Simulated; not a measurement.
# HfS: 6 runs along one coordinate

System: HfS (P-6m2, 2 atoms in the cell).
Method: DFT PBE, scalar-relativistic, plane waves, PAW, PAW set soft_1, no spin polarisation.

The 6 runs differ only in the geometry, by a strain of the cell at fixed fractional positions. Against run 3, the strain is εzz = η. The structure derives from a Materials Project entry.

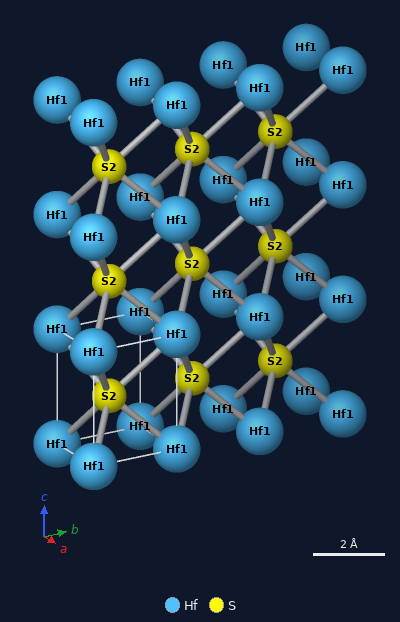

Figure 1. The structure of run 3 (ball-and-stick view of the cell of the calculation, repeated 1 × 3 × 3, seen slightly off an axis; atoms are numbered from 1 in the order of the input).

## Input of run 3
```yaml
crystal:
  lattice:
    - [3.4773, 0.0, 0.0]
    - [-1.73865, 3.0114301366, 0.0]
    - [0.0, 0.0, 3.3139]
  atoms:
    - { symbol: Hf, position: [0.0, 0.0, 0.0] }
    - { symbol: S, position: [0.6666666667, 0.3333333333, 0.5] }
basis:
  ecutwfc: 420
kpoints:
  mp_grid: { grid: [15, 15, 14] }
hamiltonian:
  xc: pbe
  pseudopotentials: { kind: paw, paw: { folder: soft_1 } }
scf:
  occupations: { method: gaussian, width: 0.15 }
output:
  forces: true
  stress: true
  eigenvalues: true
```

Command:
```bash
dft run input.yaml --threads 1 --pin off --max-ram 2048MiB --backend cpu --events-out ev --progress --plain --runs-dir out
```

Run 2 differs from it as follows:
```diff
-    - [0.0, 0.0, 3.3139]
+    - [0.0, 0.0, 3.1758]
```

## Results, with one run withheld

| run | strain parameter η (%) | free energy per atom, from the lowest run given (meV) | pressure (GPa) |
| --- | --- | --- | --- |
| 1 | −8.3316 | 213.14 | 19.44 |
| 2 | −4.1673 | ? | ? |
| 3 | 0.0000 | 4.55 | 0.27 |
| 4 | 4.1670 | 0.00 | −6.05 |
| 5 | 12.4989 | 112.69 | −14.22 |
| 6 | 16.6662 | 211.05 | −16.69 |

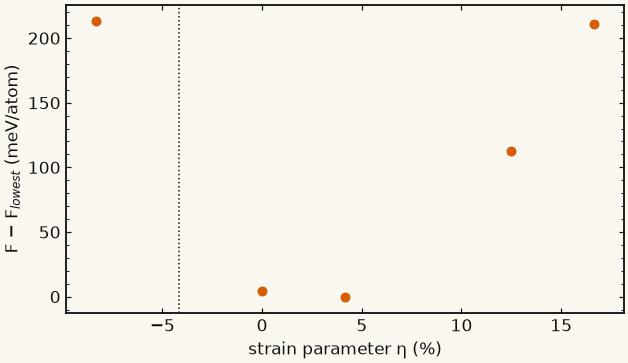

Figure 2. Free energy per atom of the runs given; the dotted line marks run 2.

Fit the runs given and predict run 2.

A cubic polynomial in the coordinate, fitted to the 5 runs given, misses them by at most 1.53 meV per atom. With x = η − 5.0001, it reads F = 3.1242 + 6.6795 x + 1.2928 x² − 0.029178 x³ (meV per atom). At run 2 it gives 73.02 meV per atom, and the run itself gives 69.01. The fit has its minimum at η = 2.6101 %. So low a polynomial doesn't follow these energies more closely.

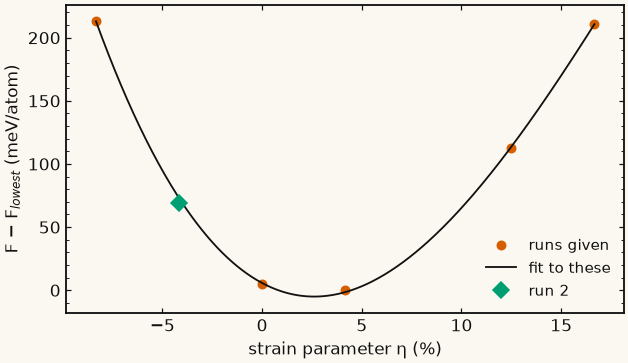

Figure 3. The fit and the withheld run.

## Output, shortened to warnings, some set-up lines, iterations and results (run 2)
```
Basis set: ecut = 420 eV, 641 PW (Γ), exchange–correlation on 48×48×48 points (8 copies of the dense FFT grid, shifted against one another)
Symmetry: 12 space group operations
k-points: 216 of 3150 (time reversal used)
Initial density: superposition of atomic densities (chi_scale 0.1, normalization cell, long waves kept (reshape's long-wave potential 0.00 eV rms))
[...]
SCF iter   1: F=—  HF=-16627.328955 eV  |F-HF|=—  |Δ(HF+E_count)|=         —  Δρ=4.68e-2  dr2=8.76e-1  ethr=3.10e-3  ⟨swp⟩=5.7  Hψ=19959  notcnv=0
SCF iter   2: F=—  HF=-16627.149211 eV  |F-HF|=—  |Δ(HF+E_count)|=   1.80e-1  Δρ=2.49e-2  dr2=2.27e-1  ethr=2.74e-3  ⟨swp⟩=2.0  Hψ=6898  notcnv=0
SCF iter   3: F=—  HF=-16627.099443 eV  |F-HF|=—  |Δ(HF+E_count)|=   4.98e-2  Δρ=5.88e-3  dr2=8.39e-3  ethr=7.09e-4  ⟨swp⟩=2.0  Hψ=7752  notcnv=0
SCF iter   4: F=—  HF=-16627.082157 eV  |F-HF|=—  |Δ(HF+E_count)|=   1.73e-2  Δρ=2.38e-3  dr2=1.32e-3  ethr=2.62e-5  ⟨swp⟩=2.4  Hψ=9841  notcnv=0
SCF iter   5: F=—  HF=-16627.083171 eV  |F-HF|=—  |Δ(HF+E_count)|=   1.01e-3  Δρ=6.80e-4  dr2=2.18e-4  ethr=4.11e-6  ⟨swp⟩=2.0  Hψ=6906  notcnv=0
SCF iter   6: F=—  HF=-16627.083032 eV  |F-HF|=—  |Δ(HF+E_count)|=   1.39e-4  Δρ=8.82e-5  dr2=7.98e-7  ethr=6.82e-7  ⟨swp⟩=2.0  Hψ=7782  notcnv=0
SCF iter   7: F=—  HF=-16627.083018 eV  |F-HF|=—  |Δ(HF+E_count)|=   1.33e-5  Δρ=2.17e-5  dr2=1.21e-7  ethr=3.13e-10  ⟨swp⟩=7.9  Hψ=25212  notcnv=0
SCF iter   8: F=-16627.083018 eV  HF=-16627.083018 eV  |F-HF|=2.98e-10  |Δ(HF+E_count)|=   1.45e-8  Δρ=1.82e-6  dr2=4.09e-10  ethr=3.13e-10  ⟨swp⟩=5.0  Hψ=16002  notcnv=0
SCF 1 converged in 8 iterations: F = -16627.083018 eV  dr2 = 4.09e-10
SCF converged after 8 iterations
Free energy (F): -16627.083018 eV
Harris-Foulkes:  -16627.083018 eV  (|F-HF|=2.98e-10)
Internal energy: -16627.080364 eV  (E = F + TS)
E sigma→0 (E₀):  -16627.081691 eV
Entropy (-TS):   -0.002654 eV (-1.327 meV/atom)
Fermi energy:    17.744947 eV
--- Per-component energies (eV) ---
  E_band       = 19.124108
  E_kinetic    = 520.889900
  E_local      = -6876.564258  (includes V_loc(G=0)·N_el)
  E_nonlocal   = 93.235256
  E_hartree    = 3345.687088
  E_xc         = -358.261928
  E_vxc        = -341.593276  (∫ρ·V_xc dr)
  E_paw        = -8305.762138  (= ΣΔE_a)
  E_vpaw       = -68.218528  (= ΣTr[D̂ρ^β])
  E_aug_tail   = 0.000070  (compensation charges beyond the density's cutoff)
  E_ewald      = -5046.304354
  E_smearing   = -0.002654  (= −TS)
  E_closure    = -0.000000  (closes the sum)
  Σ components = -16627.083018   (vs F -16627.083018, Δ=0.00e0)
--- Forces (eV/Å), atoms counted from 1 ---
  atom   1  Hf     0.00000000     0.00000000     0.00000000
  atom   2  S      0.00000000     0.00000000     0.00000000
  max |Σ_I F_I| component: 3.70e-17 eV/Å
--- Stress (GPa, compression-positive) ---
        1.779538      -0.000000       0.000000
        0.000000       1.779538       0.000000
        0.000000       0.000000      22.300713
  P = ⅓ Tr σ = 8.6199 GPa (86.199 kbar)
```

Notes: Spin–orbit coupling is left out, which matters for Hf.

Run times: 6 timed runs behind this (PBE single point; inputs of 2 atoms) needed 26 to 34 s of wall time each (median 29 s), on one thread of Arm Neoverse N1. The hosts were shared with other jobs. The program was a development build.
